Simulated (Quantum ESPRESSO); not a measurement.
# Which axis? Three views of LaPt₅

LaPt₅, hexagonal, space group P6/mmm (No. 191), a = 5.377 Å and c = 4.371 Å. Cell and atoms were relaxed with PBEsol in Quantum ESPRESSO.

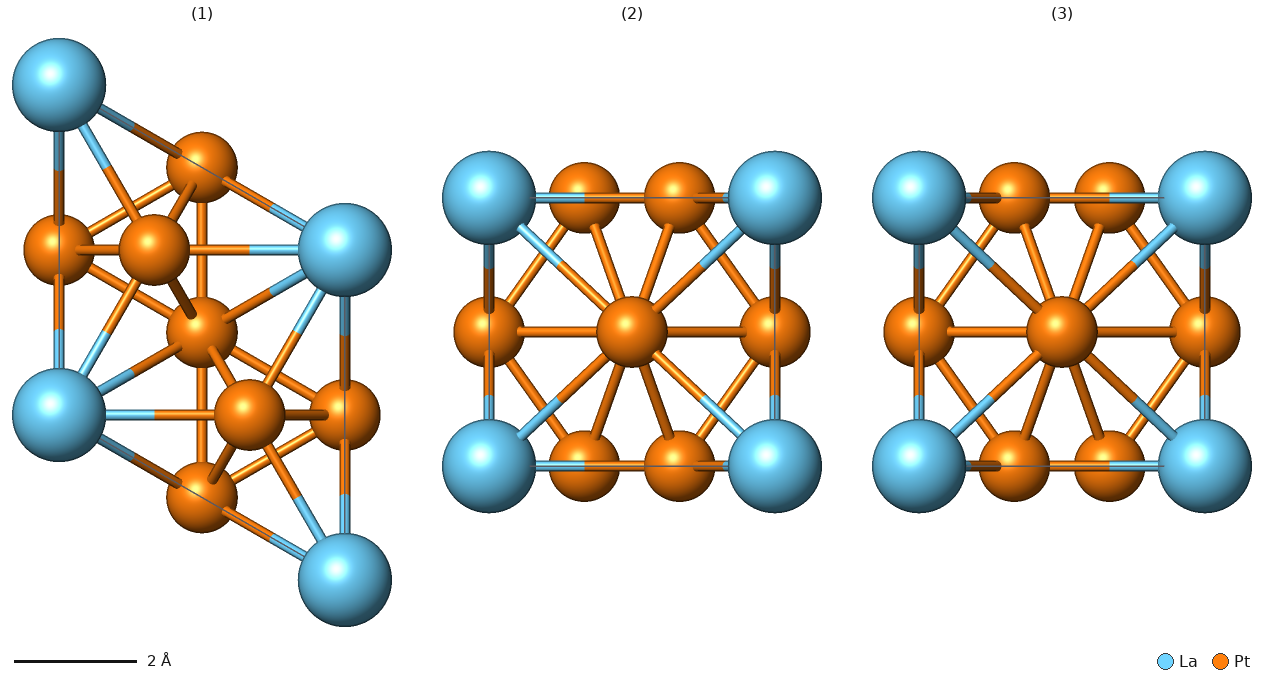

## Read from the plot

1. Which panel looks down c?

## Answers

1. Panel (1). Down c the outline of a hexagonal cell is a rhombus with angles of 60° and 120°, 5.38 Å on a side. The other two show rectangles of 4.66 by 4.37 Å, since a and b make an angle of 120° and so one of them is seen foreshortened.

Atoms that lie behind one another merge in such a view: the 17 balls drawn show at 11 places down a, 11 places down b and 11 places down c.

Measured cost: 14 min on 4 MPI ranks of Arm Neoverse V1, shared host (Quantum ESPRESSO's pw.x, cell relaxation, PBEsol, LaPt5, 6 atoms, k-mesh 7×7×8, cutoff 1142.9 eV).

[This study's Quantum ESPRESSO runs used version 7.5.]
